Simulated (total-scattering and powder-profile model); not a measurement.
# How far must one measure? G(r) of Cs₂NaCrCl₆ and the range of Q

Cs₂NaCrCl₆, cubic, space group Fm3̄m (No. 225), with a = 10.471 Å (computed by DFT). G(r) was computed from the structure for neutrons, with the data cut at Q = 12, 16 and 25 Å⁻¹.

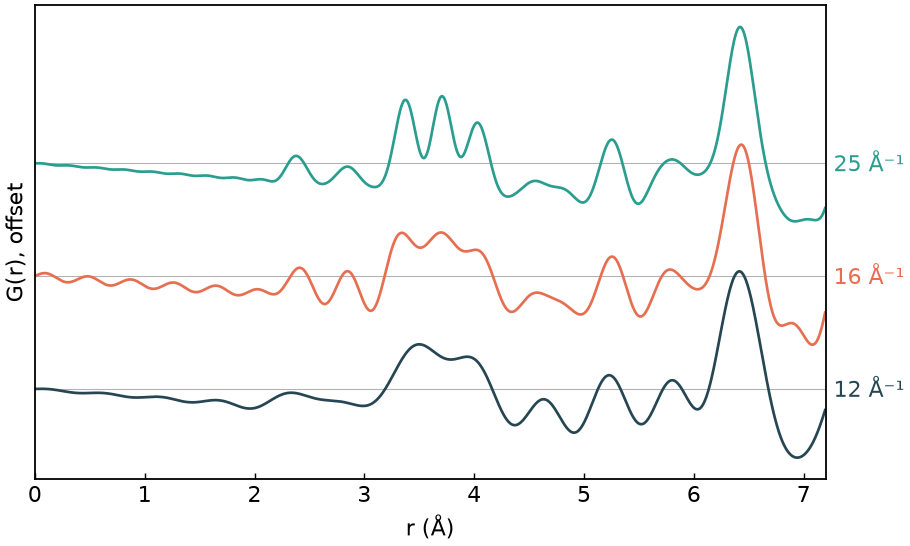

Two distances can be told apart only if they differ by about π/Q_max, which is 0.26 Å at 12 Å⁻¹ and 0.13 Å at 25 Å⁻¹. Thermal motion sets another limit: the pairs at the first distance alone give a peak about 0.19 Å wide, however far the data go. The cut also leaves ripples around every peak, with a period of about 2π/Q_max, 0.52 Å in the lowest curve. They are no distances, though they look like small peaks. Whether Cs₂NaCrCl₆ takes this structure at room conditions isn't tested here.
